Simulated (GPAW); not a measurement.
**Cost against accuracy in the optics of CaCu2S2**

Settings are changed, step by step, from a base run on CaCu2S2.

Method: DFT, PBE, plane-wave PAW (GPAW data sets), scalar-relativistic, RPA, optical limit, in GPAW 26.7.0.

**1. The structure**

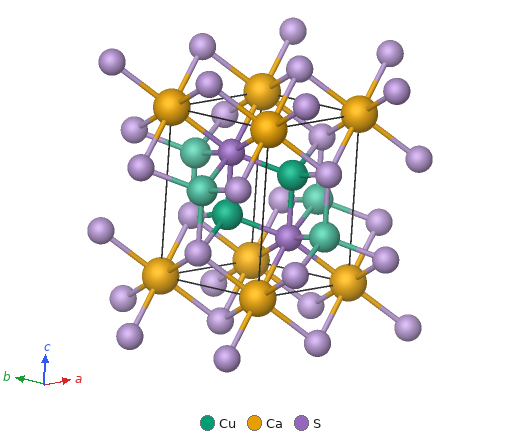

The starting structure, seen from a free direction (copper teal, calcium orange, sulfur purple). Some periodic images of atoms are drawn too.

As a file:

```
Cu Ca S
1.0
     3.94000    0.00000    0.00000
    -1.97000    3.41214    0.00000
     0.00000    0.00000    6.52300
Cu Ca S
2 1 2
Direct
  0.66667 0.33333 0.62351
  0.33333 0.66667 0.37649
  0.00000 0.00000 0.00000
  0.66667 0.33333 0.25370
  0.33333 0.66667 0.74630
```

**2. Ground state**

The self-consistent density comes first; it also tells whether there is a gap, which decides the occupations and the need for a Drude term.

This step: DFT, PBE, plane-wave PAW (GPAW data sets), scalar-relativistic, ground state (GPAW 26.7.0).

File gs.py:

```python
from ase import Atoms
from ase.dft.bandgap import bandgap
from gpaw import GPAW, PW, FermiDirac

atoms = Atoms(['Cu', 'Cu', 'Ca', 'S', 'S'],
              cell=[[3.939999960600, 0.000000000000, 0.000000000000],
                    [-1.969999980300, 3.412140056800, 0.000000000000],
                    [0.000000000000, 0.000000000000, 6.523000000000]],
              scaled_positions=[[0.666666666700, 0.333333333300, 0.623510000000],
                                [0.333333333300, 0.666666666700, 0.376490000000],
                                [0.000000000000, 0.000000000000, 0.000000000000],
                                [0.666666666700, 0.333333333300, 0.253700000000],
                                [0.333333333300, 0.666666666700, 0.746300000000]],
              pbc=[True, True, True])
atoms.calc = GPAW(mode=PW(500), xc='PBE', kpts={'size': (9, 9, 4), 'gamma': True},
                  occupations=FermiDirac(0.05), maxiter=150, txt='gs.txt')
print('energy (eV)', atoms.get_potential_energy())
print('Fermi level (eV)', atoms.calc.get_fermi_level())
print('valence electrons', atoms.calc.get_number_of_electrons())
print('gap (eV)', bandgap(atoms.calc, output=None)[0])
print('direct gap (eV)', bandgap(atoms.calc, direct=True, output=None)[0])
atoms.calc.write('gs.gpw')
```

Run with:

```
OMP_NUM_THREADS=1 python gs.py
```

Numbers of over 12 decimals in the logs are rounded to 6 here.

What it wrote:

```text
__  _  _
 | _ |_)|_||  |
 |__||  | ||/\| - 26.7.0

Versions:
  Python: 3.12.14
  ASE:    3.29.0
  Numpy:  2.5.5
  Scipy:  1.18.1
  Libxc:  7.0.0

Input parameters:
  mode=PW(ecut=500.0),
  kpts=MonkhorstPack(size=(9, 9, 4), gamma=True),
  maxiter=150,
  occupations=Occupations(name='fermi-dirac', width=0.05, fixmagmom=False),
  xc=XC(name='PBE')

Diagonalizing LCAO Hamiltonian
Converting LCAO to pw mode

         S
[...]
|         14 |         4.665 |     2.000 |
|         15 |         4.852 |     2.000 |
[...]
|         29 |        12.663 |     0.000 |
|         30 |        12.663 |     0.000 |

Gap: 1.088 eV
Transition (v -> c):
  (s=0, k=0, n=21, [0.00, 0.00, 0.00]) -> (s=0, k=0, n=22, [0.00, 0.00, 0.00])
No difference between direct/indirect transitions

--- standard output ---
energy (eV) -22.221715
Fermi level (eV) 7.126193
valence electrons 44.0
gap (eV) 1.087699
direct gap (eV) 1.087699
[key lines of the parts left out:]
Converged in 10 steps
Free energy:     -22.221715
dipole moment: (-6.500387, -11.259001, -21.523872)  # |e|*Ang
```

Elapsed: 54 s, on 1 thread of Arm Neoverse V2, shared host; peak memory 0.22 GiB.

Numbers from this step:

| Item | Value |
| --- | --- |
| energy | -22.22 eV |
| Fermi energy | 7.126 eV |
| gap on the k-mesh | 1.088 eV |
| direct gap on the mesh | 1.088 eV |
| electrons | 44 |

There is a gap, 1.09 eV on this mesh (points off the mesh can give less), so no carriers' term is needed.

**3. Bands for the response**

At the fixed density, many empty bands are solved on the mesh of the response, since the spectrum sums over them.

This step: DFT, PBE, plane-wave PAW (GPAW data sets), scalar-relativistic, bands at fixed density (GPAW 26.7.0).

File nscf.py:

```python
from ase.dft.bandgap import bandgap
from gpaw import GPAW, FermiDirac

calc = GPAW('gs.gpw').fixed_density(kpts={'size': (9, 9, 5), 'gamma': True}, nbands=91, convergence={'bands': 85},
                                    occupations=FermiDirac(0.001), txt='nscf.txt')
print('gap (eV)', bandgap(calc, output=None)[0])
print('direct gap (eV)', bandgap(calc, direct=True, output=None)[0])
print('top band over the Fermi level (eV)', min(calc.get_eigenvalues(kpt=k)[84] for k in range(len(calc.get_ibz_k_points()))) - calc.get_fermi_level())
calc.write('full.gpw', mode='all')
```

Run with:

```
OMP_NUM_THREADS=1 python nscf.py
```

What it wrote:

```text
Diagonalizing LCAO Hamiltonian
Converting LCAO to pw mode
convergence criteria:
- Maximum integral of absolute [eigenst]ate change: 4e-08 eV^2 / valence electron
maximum number of iterations: 150

SCF iterations
|iter     |      energy | eigst |  dens |
|iter:   1||             | +3.71 |       |
|iter:   2||             | +2.49 |       |
|iter:   3||             | +1.51 |       |
[...]
|iter:  17||             | -6.89 |       |
|iter:  18||             | -7.17 |       |
|iter:  19||             | -7.42c|       |
SCF steps: 19
  __  _  _
 | _ |_)|_||  |
 |__||  | ||/\| - 26.7.0

Versions:
  Python: 3.12.14
  ASE:    3.29.0
  Numpy:  2.5.5
  Scipy:  1.18.1
  Libxc:  7.0.0

Input parameters:
  mode=PW(ecut=500.0),
  convergence={'bands': 85},
  gpts=array([21, 21, 35]),
  kpts=MonkhorstPack(size=(9, 9, 5), gamma=True),
  maxiter=150,
  nbands=91,
  occupations=Occupations(name='fermi-dirac', width=0.001, fixmagmom=False),
  parallel={},
  xc=XC(name='PBE')

--- standard output ---
gap (eV) 1.087699
direct gap (eV) 1.087699
top band over the Fermi level (eV) 36.444322
```

The job ended after 5 min (1 thread; peak memory 0.36 GiB).

**4. Dielectric function, RPA**

Local fields let the induced charge screen the field inside the cell, which as a rule lowers ε, most along directions where the density is uneven.

This step: DFT, PBE, plane-wave PAW (GPAW data sets), scalar-relativistic, RPA, optical limit (GPAW 26.7.0).

File df.py:

```python
from gpaw.response.df import DielectricFunction

df = DielectricFunction('full.gpw', frequencies={'type': 'nonlinear', 'domega0': 0.03, 'omega2': 8},
                        ecut=50,
                        eta=0.15,
                        nbands=85,
                        txt='df.txt')
for direction in ['x', 'z']:
    df.get_dielectric_function(xc='RPA', direction=direction, filename=f'df_{direction}.csv')
```

Run with:

```
OMP_NUM_THREADS=1 python df.py
```

What it wrote:

```text
Using integrator: PointIntegrator
NonLinearFrequencyDescriptor(from 0.000 to 81.130 eV, 521 points)
Nonperiodic BCs:  [False False False]
Using integrator: PointIntegrator
NonLinearFrequencyDescriptor(from 0.000 to 81.130 eV, 521 points)
Nonperiodic BCs:  [False False False]

Calculating chi0 body with:
    Ground state adapter containing:
    Number of spins: 1
    Number of kpoints: 405
    Number of irreducible kpoints: 50
    Number of completely occupied states: 22
    Number of partially occupied states: 22

    Linear response parametrization:
    q_c: [0.0, 0.0, 0.0]
[...]
Calculating chi0 optical extensions with:
    Ground state adapter containing:
    Number of spins: 1
    Number of kpoints: 405
    Number of irreducible kpoints: 50
    Number of completely occupied states: 22
    Number of partially occupied states: 22

    Linear response parametrization:
    Number of frequency points: 521
    Planewave cutoff: 50.0
    Number of bands: 85
    Number of planewaves: 67
    Broadening (eta): 0.15
Integrating chi0 head and wings.

Symmetries of q_c:
    Direct symmetries (Uq -> q): 12
    Indirect symmetries (TUq -> q): 0
In total 12 allowed symmetries.

50 groups of equivalent kpoints. 87.654321% reduction.

Integral kind: spectral function wings
```

Run time: 44 s. Hardware: 1 thread; peak memory 0.39 GiB.

Numbers from this step:

```
electronic dielectric constant ε∞, mean over x, y and z (by symmetry where fewer were run) : 8.031
```

The Im ε has structure finer than the step of the table below, so its rows give means over 1 eV, whole bins alone (the curve runs from 0 to 14.0 eV). Peaks (eV: height): E ∥ x 3.6: 8.62, 6.9: 6.74; E ∥ z 3.1: 9.88, 7.0: 6.80.

Sum at mesh points, not converged in k; values under the direct gap are tails of Lorentzian lines. Table of Im ε by photon energy; means over each step:

```csv
photon energy (eV),E ∥ x,E ∥ z
1,0.605,0.536
2,2.40,2.08
3,6.51,7.69
4,7.20,6.93
5,5.54,5.86
6,5.67,5.11
7,6.36,6.00
8,5.20,4.74
9,4.23,3.87
10,2.30,2.49
11,1.74,1.87
12,1.62,1.75
13,1.28,1.47
```

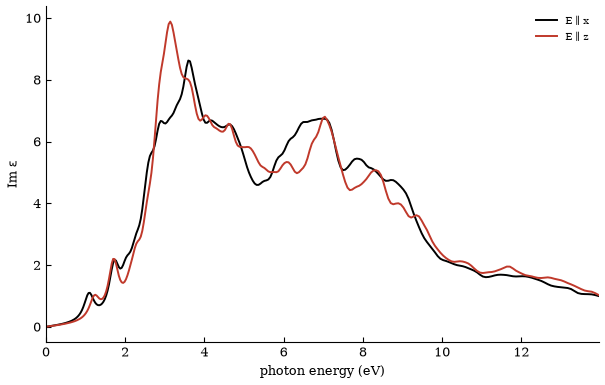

Im ε, plotted against photon energy.

**5. Scissors of 0.4 eV**

A scissors shift moves all empty bands up rigidly, as a cheap stand-in for the quasiparticle correction.

df.py, as its differences from that of step 4:

```diff
@@ -6,2 +6,3 @@
                         nbands=85,
+                        eshift=0.4,
                         txt='df.txt')
```

Run with:

```
OMP_NUM_THREADS=1 python df.py
```

What it wrote:

```text
Using integrator: PointIntegrator
NonLinearFrequencyDescriptor(from 0.000 to 81.130 eV, 521 points)
Nonperiodic BCs:  [False False False]
Using integrator: PointIntegrator
NonLinearFrequencyDescriptor(from 0.000 to 81.130 eV, 521 points)
Nonperiodic BCs:  [False False False]

Calculating chi0 body with:
    Ground state adapter containing:
    Number of spins: 1
    Number of kpoints: 405
    Number of irreducible kpoints: 50
    Number of completely occupied states: 22
    Number of partially occupied states: 22

    Linear response parametrization:
    q_c: [0.0, 0.0, 0.0]
[...]
Calculating chi0 optical extensions with:
    Ground state adapter containing:
    Number of spins: 1
    Number of kpoints: 405
    Number of irreducible kpoints: 50
    Number of completely occupied states: 22
    Number of partially occupied states: 22

    Linear response parametrization:
    Number of frequency points: 521
    Planewave cutoff: 50.0
    Number of bands: 85
    Number of planewaves: 67
    Broadening (eta): 0.15
Integrating chi0 head and wings.

Symmetries of q_c:
    Direct symmetries (Uq -> q): 12
    Indirect symmetries (TUq -> q): 0
In total 12 allowed symmetries.

50 groups of equivalent kpoints. 87.654321% reduction.

Integral kind: spectral function wings
```

Run time: 44 s. Hardware: 1 thread; peak memory 0.39 GiB.

This step gave:

* electronic dielectric constant ε∞, mean over x, y and z (by symmetry where fewer were run): 7.404
* main peak of Im epsilon, first axis: 4.011 eV

The Im ε, E ∥ x has structure finer than the step of the table below, so its rows give means over 1 eV, whole bins alone (the curve runs from 0 to 14.0 eV). Peaks (eV: height): base run 3.6: 8.62, 6.9: 6.74; scissors of 0.4 eV 4.0: 8.64, 7.3: 6.75.

The runs together, line E ∥ x. Table of Im ε, E ∥ x by photon energy; means over each step:

```csv
photon energy (eV),base run,scissors of 0.4 eV
1,0.605,0.330
2,2.40,1.48
3,6.51,4.91
4,7.20,7.46
5,5.54,6.29
6,5.67,5.05
7,6.36,6.54
8,5.20,5.54
9,4.23,4.81
10,2.30,2.95
11,1.74,1.90
12,1.62,1.66
13,1.28,1.44
```

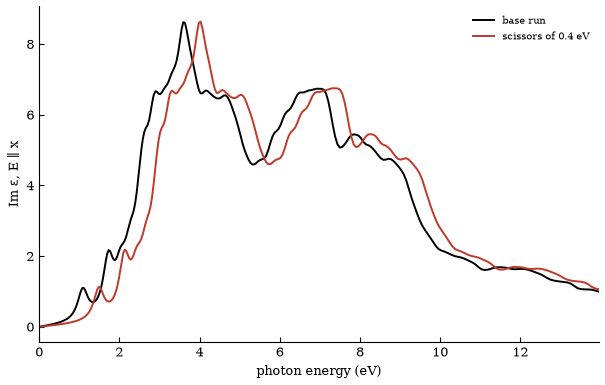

Im ε, E ∥ x against photon energy.

ε∞ goes from 8.03 to 7.40, at about the same cost with the bands' step included (this step alone took 44 s, against 44 s).

**6. Scissors of 0.8 eV**

The gap is opened by hand; the transitions move up and the static response falls.

df.py, as its differences from that of step 5:

```diff
@@ -6,3 +6,3 @@
                         nbands=85,
-                        eshift=0.4,
+                        eshift=0.8,
                         txt='df.txt')
```

Run with:

```
OMP_NUM_THREADS=1 python df.py
```

What it wrote:

```text
Using integrator: PointIntegrator
NonLinearFrequencyDescriptor(from 0.000 to 81.130 eV, 521 points)
Nonperiodic BCs:  [False False False]
Using integrator: PointIntegrator
NonLinearFrequencyDescriptor(from 0.000 to 81.130 eV, 521 points)
Nonperiodic BCs:  [False False False]

Calculating chi0 body with:
    Ground state adapter containing:
    Number of spins: 1
    Number of kpoints: 405
    Number of irreducible kpoints: 50
    Number of completely occupied states: 22
    Number of partially occupied states: 22

    Linear response parametrization:
    q_c: [0.0, 0.0, 0.0]
[...]
Calculating chi0 optical extensions with:
    Ground state adapter containing:
    Number of spins: 1
    Number of kpoints: 405
    Number of irreducible kpoints: 50
    Number of completely occupied states: 22
    Number of partially occupied states: 22

    Linear response parametrization:
    Number of frequency points: 521
    Planewave cutoff: 50.0
    Number of bands: 85
    Number of planewaves: 67
    Broadening (eta): 0.15
Integrating chi0 head and wings.

Symmetries of q_c:
    Direct symmetries (Uq -> q): 12
    Indirect symmetries (TUq -> q): 0
In total 12 allowed symmetries.

50 groups of equivalent kpoints. 87.654321% reduction.

Integral kind: spectral function wings
```

It took 44 s on 1 thread; peak memory 0.39 GiB.

Numbers from this step:

| Item | Value |
| --- | --- |
| electronic dielectric constant ε∞, mean over x, y and z (by symmetry where fewer were run) | 6.904 |
| main peak of Im epsilon, first axis | 4.411 eV |

The runs together, line E ∥ x. The Im ε, E ∥ x by photon energy; read off at these points:

```csv
photon energy (eV),base run,scissors of 0.8 eV
0.00,0,0
0.50,0.126,0.0444
1.00,0.858,0.107
1.50,0.944,0.274
2.00,2.18,0.918
2.50,4.53,2.10
3.00,6.59,2.70
3.50,8.02,5.74
3.59,8.61,6.19
4.00,6.66,6.91
4.42,6.47,8.64
4.50,6.47,8.28
5.00,5.51,6.70
5.50,4.72,6.51
6.00,5.67,4.80
6.50,6.63,4.97
6.93,6.74,6.04
7.00,6.74,6.13
7.50,5.07,6.70
7.73,5.36,6.76
8.00,5.37,6.43
8.50,4.79,5.33
9.00,4.48,5.16
9.50,2.99,4.77
10.00,2.18,4.00
10.50,1.97,2.63
11.00,1.65,2.10
11.50,1.69,1.89
12.00,1.64,1.63
12.50,1.49,1.67
13.00,1.28,1.62
13.50,1.07,1.38
```

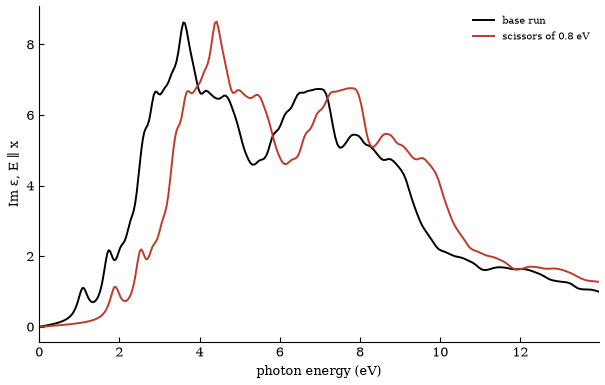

Im ε, E ∥ x, plotted against photon energy.

ε∞ goes from 8.03 to 6.90, at about the same cost with the bands' step included (this step alone took 44 s, against 44 s).

**7. Scissors of 1.2 eV**

df.py, as its differences from that of step 6:

```diff
@@ -6,3 +6,3 @@
                         nbands=85,
-                        eshift=0.8,
+                        eshift=1.2,
                         txt='df.txt')
```

Run with:

```
OMP_NUM_THREADS=1 python df.py
```

What it wrote:

```text
Using integrator: PointIntegrator
NonLinearFrequencyDescriptor(from 0.000 to 81.130 eV, 521 points)
Nonperiodic BCs:  [False False False]
Using integrator: PointIntegrator
NonLinearFrequencyDescriptor(from 0.000 to 81.130 eV, 521 points)
Nonperiodic BCs:  [False False False]

Calculating chi0 body with:
    Ground state adapter containing:
    Number of spins: 1
    Number of kpoints: 405
    Number of irreducible kpoints: 50
    Number of completely occupied states: 22
    Number of partially occupied states: 22

    Linear response parametrization:
    q_c: [0.0, 0.0, 0.0]
[...]
Calculating chi0 optical extensions with:
    Ground state adapter containing:
    Number of spins: 1
    Number of kpoints: 405
    Number of irreducible kpoints: 50
    Number of completely occupied states: 22
    Number of partially occupied states: 22

    Linear response parametrization:
    Number of frequency points: 521
    Planewave cutoff: 50.0
    Number of bands: 85
    Number of planewaves: 67
    Broadening (eta): 0.15
Integrating chi0 head and wings.

Symmetries of q_c:
    Direct symmetries (Uq -> q): 12
    Indirect symmetries (TUq -> q): 0
In total 12 allowed symmetries.

50 groups of equivalent kpoints. 87.654321% reduction.

Integral kind: spectral function wings
```

Wall time 44 s (1 thread); peak memory 0.39 GiB.

Numbers from this step:

| Item | Value |
| --- | --- |
| electronic dielectric constant ε∞, mean over x, y and z (by symmetry where fewer were run) | 6.493 |
| main peak of Im epsilon, first axis | 4.811 eV |

The Im ε, E ∥ x has structure finer than the step of the table below, so its rows give means over 1 eV, whole bins alone (the curve runs from 0 to 14.0 eV). Peaks (eV: height): base run 3.6: 8.62, 6.9: 6.74; scissors of 1.2 eV 4.8: 8.66, 8.1: 6.77.

The runs together, line E ∥ x. Table of Im ε, E ∥ x by photon energy; means over each step:

```csv
photon energy (eV),base run,scissors of 1.2 eV
1,0.605,0.0755
2,2.40,0.521
3,6.51,1.86
4,7.20,5.77
5,5.54,7.43
6,5.67,5.94
7,6.36,5.33
8,5.20,6.61
9,4.23,5.32
10,2.30,4.60
11,1.74,2.59
12,1.62,1.83
13,1.28,1.67
```

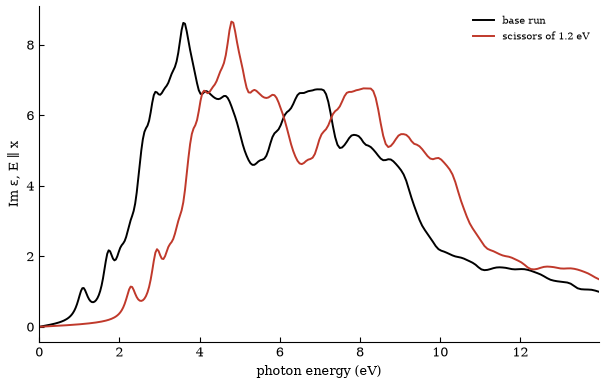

Im ε, E ∥ x, plotted against photon energy.

ε∞ goes from 8.03 to 6.49, at about the same cost with the bands' step included (this step alone took 44 s, against 44 s).

**8. Scissors of 1.6 eV**

df.py, as its differences from that of step 7:

```diff
@@ -6,3 +6,3 @@
                         nbands=85,
-                        eshift=1.2,
+                        eshift=1.6,
                         txt='df.txt')
```

Run with:

```
OMP_NUM_THREADS=1 python df.py
```

What it wrote:

```text
Using integrator: PointIntegrator
NonLinearFrequencyDescriptor(from 0.000 to 81.130 eV, 521 points)
Nonperiodic BCs:  [False False False]
Using integrator: PointIntegrator
NonLinearFrequencyDescriptor(from 0.000 to 81.130 eV, 521 points)
Nonperiodic BCs:  [False False False]

Calculating chi0 body with:
    Ground state adapter containing:
    Number of spins: 1
    Number of kpoints: 405
    Number of irreducible kpoints: 50
    Number of completely occupied states: 22
    Number of partially occupied states: 22

    Linear response parametrization:
    q_c: [0.0, 0.0, 0.0]
[...]
Calculating chi0 optical extensions with:
    Ground state adapter containing:
    Number of spins: 1
    Number of kpoints: 405
    Number of irreducible kpoints: 50
    Number of completely occupied states: 22
    Number of partially occupied states: 22

    Linear response parametrization:
    Number of frequency points: 521
    Planewave cutoff: 50.0
    Number of bands: 85
    Number of planewaves: 67
    Broadening (eta): 0.15
Integrating chi0 head and wings.

Symmetries of q_c:
    Direct symmetries (Uq -> q): 12
    Indirect symmetries (TUq -> q): 0
In total 12 allowed symmetries.

50 groups of equivalent kpoints. 87.654321% reduction.

Integral kind: spectral function wings
```

Wall time 44 s (1 thread); peak memory 0.39 GiB.

Read-outs, printed or worked out from the files:

- electronic dielectric constant ε∞, mean over x, y and z (by symmetry where fewer were run): 6.144
- main peak of Im epsilon, first axis: 5.212 eV

(Continued in part 2 of 2.)

[Machine, clock and banner lines and Python warnings are left out of the logs.]

[Logs are printed without paths, hosts, clocks, repeated set-up lines and the standing remarks that a program may print on its own settings, such as how far it seeks lower states.]

[Hosts, paths, dates, database ids (printed as entryN), source tags and the programs' standing remarks are cut or masked in the printed files.]
